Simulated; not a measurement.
# The gap of CaH2O2 (Portlandite): a ladder of methods and an error budget

Wanted: the gap of CaH2O2 (Portlandite) by functionals, hybrids and G0W0, carried to the basis limit, with what remains uncertain.

Program: an electronic-structure code. Level of theory: density functionals, hybrids, G0W0, plane waves, PAW. Results are calculated unless marked as measured.

### Step 1. The starting structure

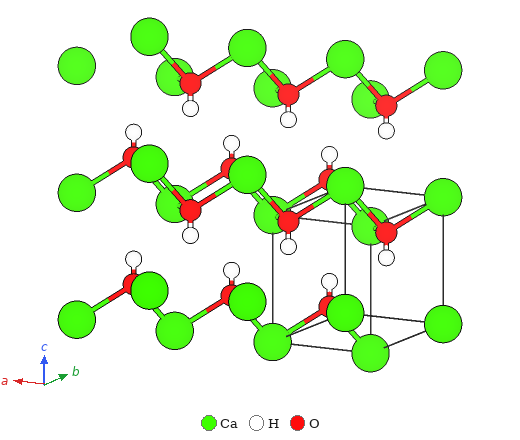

The starting structure, seen from a free direction (calcium green, hydrogen white, oxygen red). 3×1×2 cells are drawn. Bonds to atoms that aren't drawn are left out. Some periodic images of atoms are drawn too.

Geometry: measured cell, ions relaxed with PBEsol. The runs that relaxed it are not among those shown. The default PAW set here is soft_2. Its files were made with PBE.

### Step 2. PBEsol bands

The cheap functional maps the bands first; the places of the edges decide which points the dearer methods must see.

This step: DFT, PBEsol, plane waves, PAW.

input.yaml reads:

```yaml
crystal:
  lattice:
    - [3.589, 0.0, 0.0]
    - [-1.7945, 3.1081651742, 0.0]
    - [0.0, 0.0, 4.911]
  atoms:
    - { symbol: Ca, position: [0.0, 0.0, 0.0] }
    - { symbol: H, position: [0.3333333333, 0.6666666667, 0.5697504016] }
    - { symbol: H, position: [0.6666666667, 0.3333333333, 0.4302495984] }
    - { symbol: O, position: [0.3333333333, 0.6666666667, 0.7682643583] }
    - { symbol: O, position: [0.6666666667, 0.3333333333, 0.2317356417] }
kpoints:
  mp_grid: { grid: [12, 12, 6] }
  band_path:
    path:
      - [[0.0, 0.0, 0.0], [0.5, 0.0, 0.0], [0.33333333, 0.33333333, 0.0], [0.0, 0.0, 0.0], [0.0, 0.0, 0.5], [0.5, 0.0, 0.5], [0.33333333, 0.33333333, 0.5], [0.0, 0.0, 0.5]]
      - [[0.5, 0.0, 0.5], [0.5, 0.0, 0.0]]
      - [[0.33333333, 0.33333333, 0.5], [0.33333333, 0.33333333, 0.0]]
    npoints: 10
hamiltonian:
  xc: pbesol
scf:
  occupations: { method: fermi_dirac, width: 0.02 }
  n_extra_bands: 5
output:
  eigenvalues: true
  write_density: true
  write_potential: true
  elf: true
  volumetric_format: npy
```

Launch:

```bash
dft run input.yaml --threads 3 --pin off --max-ram 92160MiB --backend cuda --events-out ev --progress --plain --runs-dir out --devices 1 --max-vram 13GiB
```

Numbers of over 12 decimals in the logs are rounded to 6 here.

The log of the run:

```text
scf.n_extra_bands = 5 over 12 filled bands (N_el = 24.0): the run solves 17 bands
GPUs: using 1 of 1 available (devices: 1).
Engine: dft, x86_64-unknown-linux-gnu
Pseudopotentials: kind: paw
Pseudopotential: Ca, paw, valence charge 10, recommended cutoff 420 eV (normal), Ca.paw
Pseudopotential: H, paw, valence charge 1, recommended cutoff 420 eV (normal), H.paw
Pseudopotential: O, paw, valence charge 6, recommended cutoff 420 eV (normal), O.paw
Functional definition: PBEsol
  exchange = pbesol_x
  correlation = pbesol_c
device memory: the entry about to start is reckoned to put 2.1 GiB on a device that reports 48.6 GiB free (of which the cap on the GPU budget leaves the run 13.0 GiB)
GPU FFT provider: cuFFT
GPU libraries: cuBLAS 13.8.2, cuFFT 12.4.0, cuSOLVER 12.3.4
Crystal: 5 atoms, lattice volume = 54.783 Å³
Basis set: ecut = 420 eV, 1055 PW (Γ)
Bands: 17, of which v1, the nominal top of the filled ones, is band 12 counted from 1 (11 counted from 0)
Symmetry: 12 space group operations
Space group: P-3m1 (ITA 164), of the structure as read, at distance tolerance 3.8e-5 Å
k-points: 100 of 864
Non-local potential: Ca, projectors of the file, l = 0: 3, l = 1: 2, l = 2: 2
Non-local potential: H, projectors of the file, l = 0: 2, l = 1: 1
Non-local potential: O, projectors of the file, l = 0: 2, l = 1: 2, l = 2: 1
PAW form: soft (Blöchl's): semilocal exchange-correlation on the pseudo side does not see the compensation charge
PAW frozen core: Ca, regenerated for the run's functional, and the local potential with it (the file was generated under x = pbe(κ = 0.804, μ = 0.219515), c = pbe(β = 0.066725))
PAW frozen core: O, regenerated for the run's functional, and the local potential with it (the file was generated under x = pbe(κ = 0.804, μ = 0.219515), c = pbe(β = 0.066725))
PAW one-centre angular grid: Ca, 110 points (default); XC on 64 Gauss nodes
PAW one-centre angular grid: H, 110 points (default); XC on 64 Gauss nodes
PAW one-centre angular grid: O, 110 points (default); XC on 64 Gauss nodes
Initial density: superposition of atomic densities (neutral atoms: chi_scale 0, normalization atom), corrected by the library's trained network
Initial wavefunctions: pseudopotential atomic-orbital guess
GPU buffer pool allocated for 20736 grid points (all kernels)
GPU transforms: local potential and band sums: pruned to the plane-wave sphere, on 24×24×36
Functional: x = pbesol(κ = 0.804, μ = 0.123457), c = pbesol(β = 0.046)
SCF iter   1: F=—  HF=-2951.269169 eV  |F-HF|=—  |Δ(HF+E_count)|=         —  Δρ=1.06e-2  dr2=4.85e-2  ethr=1.77e-3  ⟨swp⟩=8.0  Hψ=11278  notcnv=0
preconditioner: auto → none  [insulator: Δε(μ)=3.911 eV  Ē_g=16.831 eV  σ=0.020 eV  W_gap=1.00  n_scr=8 (ndim 8)  ℏωp=23.5 eV  f_vac=0.055  D(μ)=0.00/eV (n_scr^D=0)  ε∞_Penn≈3.0]
SCF iter   2: F=—  HF=-2951.259431 eV  |F-HF|=—  |Δ(HF+E_count)|=   9.74e-3  Δρ=6.14e-3  dr2=1.46e-2  ethr=2.02e-4  ⟨swp⟩=2.0  Hψ=3675  notcnv=0  defer=100
SCF iter   3: F=—  HF=-2951.255339 eV  |F-HF|=—  |Δ(HF+E_count)|=   4.09e-3  Δρ=1.53e-3  dr2=6.51e-4  ethr=6.09e-5  ⟨swp⟩=2.0  Hψ=2723  notcnv=0  defer=100
SCF iter   4: F=—  HF=-2951.255194 eV  |F-HF|=—  |Δ(HF+E_count)|=   1.45e-4  Δρ=2.39e-4  dr2=2.86e-5  ethr=2.71e-6  ⟨swp⟩=3.1  Hψ=3639  notcnv=0  defer=100
SCF iter   5: F=—  HF=-2951.255210 eV  |F-HF|=—  |Δ(HF+E_count)|=   1.62e-5  Δρ=8.82e-5  dr2=2.76e-6  ethr=1.19e-7  ⟨swp⟩=2.4  Hψ=2593  notcnv=0  defer=100
SCF iter   6: F=—  HF=-2951.255211 eV  |F-HF|=—  |Δ(HF+E_count)|=   1.07e-6  Δρ=2.96e-5  dr2=3.18e-7  ethr=1.15e-8  ⟨swp⟩=2.0  Hψ=2182  notcnv=0  defer=100
SCF iter   7: F=-2951.255211 eV  HF=-2951.255211 eV  |F-HF|=5.15e-9  |Δ(HF+E_count)|=   2.60e-7  Δρ=4.51e-6  dr2=8.54e-9  ethr=4.17e-10  ⟨swp⟩=6.9  Hψ=6819  notcnv=0
SCF 1 converged in 7 iterations: F = -2951.255211 eV  dr2 = 8.54e-9
[...]
device memory: the entry about to start is reckoned to put 1.5 GiB on a device that reports 47.3 GiB free (of which the cap on the GPU budget leaves the run 13.0 GiB)
NSCF: frozen V_eff on 93 k-points, pencils in batches of 32, up to order 76
SCF converged after 7 iterations
Free energy (F): -2951.255211 eV
Harris-Foulkes:  -2951.255211 eV  (|F-HF|=5.15e-9)
Internal energy: -2951.255211 eV  (E = F + TS)
E sigma→0 (E₀):  -2951.255211 eV
Fermi energy:    4.813511 eV
--- Per-component energies (eV) ---
  E_band       = -206.912189
  E_kinetic    = 656.613167
  E_local      = -1672.107061  (includes V_loc(G=0)·N_el)
  E_nonlocal   = 164.701704
  E_hartree    = 581.472812
  E_xc         = -299.640135
  E_vxc        = -380.803216  (∫ρ·V_xc dr)
  E_paw        = -1143.166548  (= ΣΔE_a)
  E_vpaw       = -138.266977  (= ΣTr[D̂ρ^β])
  E_aug_tail   = 0.002513  (compensation charges beyond the density's cutoff)
  E_ewald      = -1239.321034
  E_core_change = 0.189370  (= ΣΔE_core)
  E_smearing   = -0.000000  (= −TS)
  E_closure    = -0.000000  (closes the sum)
  Σ components = -2951.255211   (vs F -2951.255211, Δ=0.00e0)
--- Band table (eV; the first three rows and the last of 100) ---
  k-point 0: bands = [... 8 lower, 1.6393, 1.6393, 2.7835, 2.7835, 6.8110, 10.3418, 10.7348, 10.7348, ... 1 higher]
  k-point 1: bands = [... 8 lower, 1.6706, 1.6706, 2.7402, 2.7402, 7.1170, 10.2223, 10.6936, 10.6936, ... 1 higher]
  k-point 2: bands = [... 8 lower, 1.7421, 1.7421, 2.6459, 2.6459, 7.8449, 10.0623, 10.6135, 10.6135, ... 1 higher]
  k-point 99: bands = [... 8 lower, 1.6988, 1.6988, 1.7462, 1.9544, 10.6820, 10.6820, 10.9978, 11.6982, ... 1 higher]
```

It took 9.8 s on 1 × NVIDIA H100 80GB HBM3 (shared by 6 runs) with 3 threads of AMD EPYC 7R13 (Zen 3), shared host; peak memory 0.9 GiB.

The column dr2 measures how far the density is from self-consistency, as an energy; F and HF (Harris–Foulkes) agree once it is small.

Numbers from this step:

```
filled bands         : 12
gap                  : 4.027 eV
valence top at       : Γ
conduction bottom at : Γ
least direct gap     : 4.027 eV
```

The gap is direct, at Γ.

Electronic bands along the path, in eV, zero at the top of the highest nominally filled band:

```tsv
point	band 9	band 10	band 11	band 12	band 13	band 14	band 15	band 16
Γ	-1.14	-1.14	0.00	0.00	4.03	7.56	7.95	7.95
M	-1.96	-0.87	-0.68	-0.63	5.99	7.21	7.51	9.13
K	-1.62	-1.24	-1.24	-0.21	6.79	7.07	7.07	9.12
Γ	-1.14	-1.14	0.00	0.00	4.03	7.56	7.95	7.95
A	-1.00	-1.00	-0.19	-0.19	5.56	7.15	7.79	7.79
L	-1.33	-0.98	-0.95	-0.33	6.79	7.52	8.24	8.75
H	-1.08	-1.08	-1.04	-0.83	7.90	7.90	8.21	8.91
A	-1.00	-1.00	-0.19	-0.19	5.56	7.15	7.79	7.79
jump to L	-1.33	-0.98	-0.95	-0.33	6.79	7.52	8.24	8.75
M	-1.96	-0.87	-0.68	-0.63	5.99	7.21	7.51	9.13
jump to H	-1.08	-1.08	-1.04	-0.83	7.90	7.90	8.21	8.91
K	-1.62	-1.24	-1.24	-0.21	6.79	7.07	7.07	9.12
```

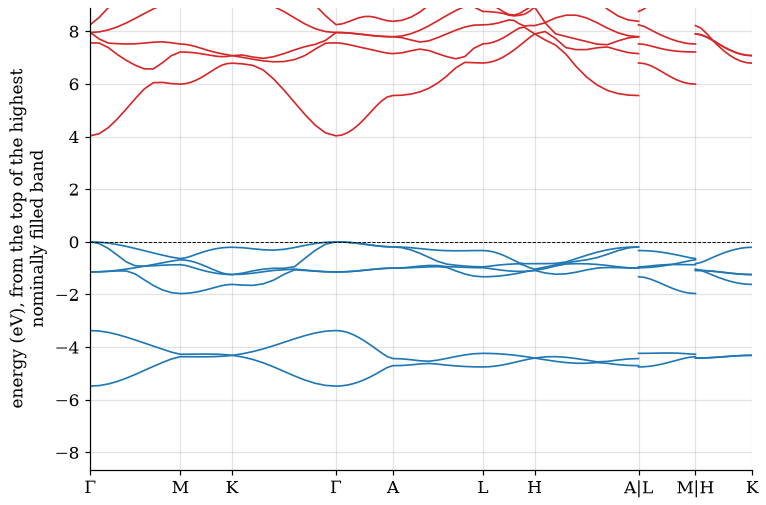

Electronic bands along the path; lines of filled and empty bands in two colours.

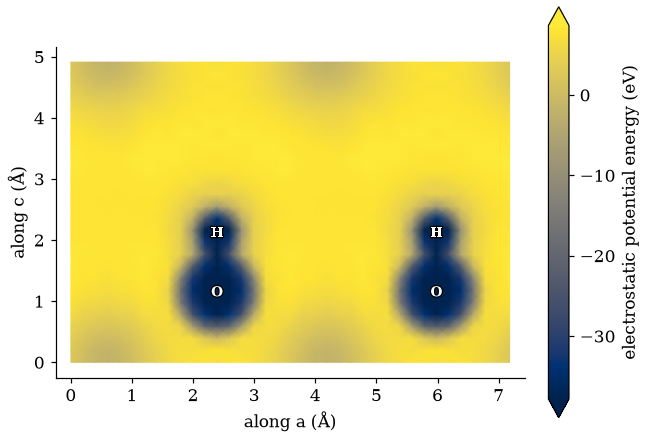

Electrostatic potential energy in the ac plane at fractional y = 0.333, with atoms of H and O within 0.2 Å of it. With pseudopotentials it is smooth inside the atoms' cores, unlike the true potential.

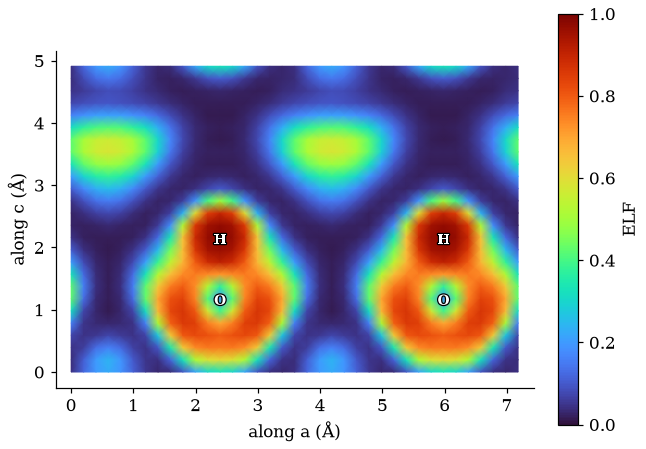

ELF in the ac plane at fractional y = 0.333, with atoms of H and O within 0.2 Å of it. It is the smooth field of the valence electrons, not physical close to the nuclei.

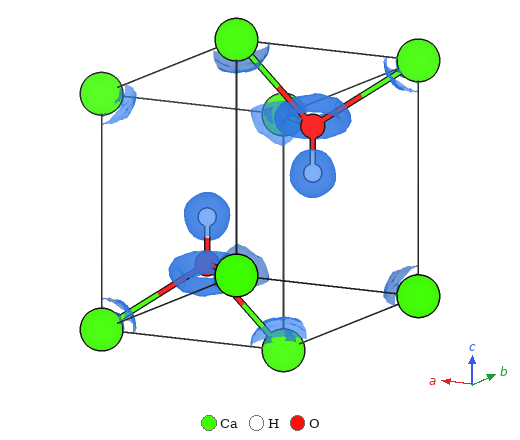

Surface of ELF = 0.85. Bonds to atoms that aren't drawn are left out.

### Step 3. LDA

A second semilocal functional shows how much of the gap hangs on that choice alone.

This step: DFT, LDA, plane waves, PAW.

input.yaml reads:

```yaml
crystal:
  lattice:
    - [3.589, 0.0, 0.0]
    - [-1.7945, 3.1081651742, 0.0]
    - [0.0, 0.0, 4.911]
  atoms:
    - { symbol: Ca, position: [0.0, 0.0, 0.0] }
    - { symbol: H, position: [0.3333333333, 0.6666666667, 0.5697504016] }
    - { symbol: H, position: [0.6666666667, 0.3333333333, 0.4302495984] }
    - { symbol: O, position: [0.3333333333, 0.6666666667, 0.7682643583] }
    - { symbol: O, position: [0.6666666667, 0.3333333333, 0.2317356417] }
kpoints:
  mp_grid: { grid: [12, 12, 6] }
  band_path:
    path:
      - [0.0, 0.0, 0.0]
      - [0.5, 0.0, 0.0]
      - [0.33333333, 0.33333333, 0.0]
      - [0.0, 0.0, 0.5]
      - [0.5, 0.0, 0.5]
      - [0.33333333, 0.33333333, 0.5]
    npoints: 1
hamiltonian:
  xc: lda
scf:
  occupations: { method: fixed }
  n_extra_bands: 5
output:
  eigenvalues: true
```

The log of the run:

```text
[...]
GPUs: using 1 of 1 available (devices: 1).
[...]
GPU FFT provider: cuFFT
GPU libraries: cuBLAS 13.8.2, cuFFT 12.4.0, cuSOLVER 12.3.4
Crystal: 5 atoms, lattice volume = 54.783 Å³
Basis set: ecut = 420 eV, 1055 PW (Γ)
Bands: 17, of which v1, the nominal top of the filled ones, is band 12 counted from 1 (11 counted from 0)
Symmetry: 12 space group operations
[...]
k-points: 100 of 864
[...]
--- Band table (eV; the first three rows and the last of 100) ---
  k-point 0: bands = [... 8 lower, 1.3731, 1.3731, 2.5288, 2.5288, 6.4187, 9.9981, 10.3913, 10.3913, ... 1 higher]
  k-point 1: bands = [... 8 lower, 1.4047, 1.4047, 2.4848, 2.4848, 6.7225, 9.8707, 10.3486, 10.3486, ... 1 higher]
  k-point 2: bands = [... 8 lower, 1.4772, 1.4772, 2.3889, 2.3889, 7.4414, 9.6944, 10.2658, 10.2658, ... 1 higher]
  k-point 99: bands = [... 8 lower, 1.4311, 1.4311, 1.4741, 1.6795, 10.3346, 10.3346, 10.6349, 11.3449, ... 1 higher]
[key lines of the parts left out:]
SCF converged after 7 iterations
Free energy (F): -2918.986434 eV
Fermi energy:    2.528810 eV
```

Elapsed: 5.5 s, on 1 × NVIDIA H100 80GB HBM3 (shared by 6 runs) with 3 threads; peak memory 0.82 GiB.

Numbers from this step:

```yaml
gap: 3.890 eV
valence_top_at: Γ
conduction_bottom_at: Γ
least_direct_gap: 3.890 eV
```

The gap stands −0.14 eV against PBEsol.

### Step 4. HSE06

The screened hybrid is the usual rung above semilocal functionals: a quarter of exact exchange, cut off beyond a few ångström.

This step: DFT, HSE06, plane waves, PAW.

input.yaml: that of step 3 with these lines changed.

```diff
@@ -12,3 +12,3 @@
 kpoints:
-  mp_grid: { grid: [12, 12, 6] }
+  mp_grid: { grid: [6, 6, 4] }
   band_path:
@@ -23,3 +23,3 @@
 hamiltonian:
-  xc: lda
+  xc: hse06
 scf:
@@ -29 +29,5 @@
   eigenvalues: true
+  write_density: true
+  write_potential: true
+  elf: true
+  volumetric_format: npy
```

The log of the run:

```text
[...]
GPUs: using 1 of 1 available (devices: 1).
[...]
davidson cushion auto → on  (no smearing: the cushion is to keep the highest requested band from converging to the state above it; pin scf.eigensolver.cushion to override)
[...]
GPU FFT provider: cuFFT
GPU libraries: cuBLAS 13.8.2, cuFFT 12.4.0, cuSOLVER 12.3.4
Crystal: 5 atoms, lattice volume = 54.783 Å³
Basis set: ecut = 420 eV, 1055 PW (Γ)
[...]
Fermi energy:    1.627068 eV
[...]
--- Band table (eV; the first three rows and the last of 24) ---
  k-point 0: bands = [... 8 lower, 0.4510, 0.4510, 1.6271, 1.6271, 7.5490, 11.4287, 11.7862, 11.8983, ... 1 higher]
  k-point 1: bands = [... 8 lower, 0.5229, 0.5229, 1.5331, 1.5331, 8.2155, 11.1293, 11.7998, 11.7998, ... 1 higher]
  k-point 2: bands = [... 8 lower, 0.6107, 0.6107, 1.4236, 1.4236, 9.1551, 10.8686, 11.7061, 11.7061, ... 1 higher]
  k-point 23: bands = [... 8 lower, 0.5297, 0.5297, 0.5370, 0.7799, 11.7754, 11.7754, 12.1711, 12.7064, ... 1 higher]
[key lines of the parts left out:]
Free energy (F): -2988.479013 eV
```

It took 32 s on 1 × NVIDIA H100 80GB HBM3 (shared by 6 runs) with 3 threads; peak memory 1.3 GiB.

This step gave:

* gap: 5.922 eV
* valence top at: Γ
* conduction bottom at: Γ
* least direct gap: 5.922 eV

The gap stands +1.89 eV against PBEsol.

### Step 5. PBE0

PBE0 differs from HSE06 by long-range exchange, so the pair shows what that tail is worth.

This step: DFT, PBE0, plane waves, PAW.

input.yaml: that of step 4 with these lines changed.

```diff
@@ -23,3 +23,3 @@
 hamiltonian:
-  xc: hse06
+  xc: pbe0
 scf:
@@ -29,5 +29 @@
   eigenvalues: true
-  write_density: true
-  write_potential: true
-  elf: true
-  volumetric_format: npy
```

The log of the run:

```text
[...]
GPUs: using 1 of 1 available (devices: 1).
[...]
GPU FFT provider: cuFFT
GPU libraries: cuBLAS 13.8.2, cuFFT 12.4.0, cuSOLVER 12.3.4
Crystal: 5 atoms, lattice volume = 54.783 Å³
Basis set: ecut = 420 eV, 1055 PW (Γ)
Bands: 17, of which v1, the nominal top of the filled ones, is band 12 counted from 1 (11 counted from 0)
Symmetry: 12 space group operations
[...]
k-points: 24 of 144
[...]
Fermi energy:    1.224573 eV
[...]
--- Band table (eV; the first three rows and the last of 24) ---
  k-point 0: bands = [... 8 lower, 0.0330, 0.0330, 1.2246, 1.2246, 7.8841, 11.8121, 12.1312, 12.2842, ... 1 higher]
  k-point 1: bands = [... 8 lower, 0.1057, 0.1057, 1.1282, 1.1282, 8.5583, 11.5033, 12.1843, 12.1843, ... 1 higher]
  k-point 2: bands = [... 8 lower, 0.1946, 0.1946, 1.0160, 1.0160, 9.5074, 11.2386, 12.0893, 12.0893, ... 1 higher]
  k-point 23: bands = [... 8 lower, 0.1104, 0.1104, 0.1177, 0.3611, 12.1530, 12.1530, 12.5624, 13.0825, ... 1 higher]
[key lines of the parts left out:]
Free energy (F): -2988.909339 eV
```

Elapsed: 27 s, on 1 × NVIDIA H100 80GB HBM3 (shared by 6 runs) with 3 threads; peak memory 1.3 GiB.

Numbers from this step:

- gap: 6.659 eV
- valence top at: Γ
- conduction bottom at: Γ
- least direct gap: 6.659 eV

The gap stands +2.63 eV against PBEsol.

[end of part 1 of 3]

[Paths, hosts, dates, memory and timing lines, banners, echoed tables and standing remarks are left out of the program output.]

[Logs are printed without paths, hosts, clocks, repeated set-up lines and the standing remarks that a program may print on its own settings, such as how far it seeks lower states.]

[Runs of the session that timed out or met a known fault of the program may be left out.]

[Cells called generated may have been cut or substituted from an entry of the Crystallography Open Database or the Materials Project.]

[Hosts, paths, dates, database ids (printed as entryN), source tags and the programs' standing remarks are cut or masked in the printed files.]
